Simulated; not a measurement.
# Charge states of Te_O in ZnO

Te on an O site (Te_O) in ZnO (P6₃mc), in a supercell of 72 atoms. The total energies were computed with r²SCAN. Formation energies are given with chemical potentials of the pure elements. For O that is the O-rich limit. Other conditions shift all charge states alike, by an amount that depends on the compounds of Te too. Each straight piece belongs to one charge state, whose charge is the slope; dots mark the transition levels.

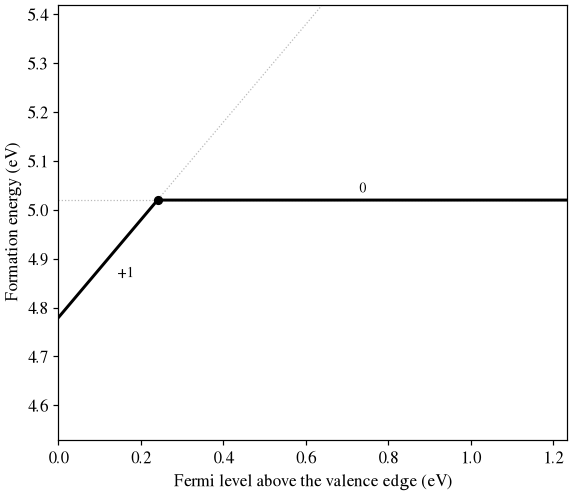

## Exercises

1. Which charge state is the lowest with the Fermi level 1.0 eV above the valence edge, and what does the defect cost there?
2. Where is the level ε(+1/0)?
3. Does it act as a donor or an acceptor when the Fermi level is in the middle of the gap?

## Answers

1. 0, at 5.02 eV.
2. 0.24 eV above the valence edge, which is 0.99 eV below the conduction edge.
3. Neither: it is neutral there.

Charge states from +1 to −1 were run. In charge state −1 carriers would sit in a band of the host, so it is left out. Charged states carry corrections for the periodic images and the potential's zero, of up to 0.56 eV. The gap is 1.23 eV in r²SCAN, as a rule still less than the measured one. Te is taken from the pure element. If one of its compounds is more stable under these conditions, the defect costs more, by the same amount in every charge state.

Wall times in the study that this comes from, which may hold more runs than are used here, all on 4 threads of Arm Neoverse V1, shared host:

| run | level | formula | atoms | charge | k-mesh | cutoff | runs | wall time |
| --- | --- | --- | --- | --- | --- | --- | --- | --- |
| relaxation of atoms | r2SCAN, spin-polarised | Zn36TeO35 | 72 | -1 | 1×1×1 | 500 eV | 1 | 14 min |
| relaxation of atoms | r2SCAN | Zn36TeO35 | 72 | 0 | 1×1×1 | 500 eV | 1 | 4.8 min |
| relaxation of atoms | r2SCAN, spin-polarised | Zn36TeO35 | 72 | +1 | 1×1×1 | 500 eV | 1 | 19 min |
| relaxation of atoms and bands | r2SCAN | ZnO | 4 | 0 | 3×3×2 | 500 eV | 1 | 6.7 s |
| SCF and fields at the nuclei, from a saved state | r2SCAN, spin-polarised | Zn36TeO35 | 72 | -1 | 2×2×2 | 500 eV | 1 | 9.6 min |
| SCF, from a saved state | r2SCAN | Zn36TeO35 | 72 | 0 | 2×2×2 | 500 eV | 3 | 3.8 to 4 min each |
| SCF and fields at the nuclei, from a saved state | r2SCAN, spin-polarised | Zn36TeO35 | 72 | +1 | 2×2×2 | 500 eV | 1 | 24 min |
| SCF and bands | r2SCAN | ZnO | 4 | 0 | 6×6×4 | 500 eV | 1 | 5.5 s |
| place-levels (post-processing) | r2SCAN | Zn36TeO35 | 72 | 0 | – | – | 1 | 0.42 s |

Each time is that of one step. Some steps read the files of earlier runs, which need not all be listed here.
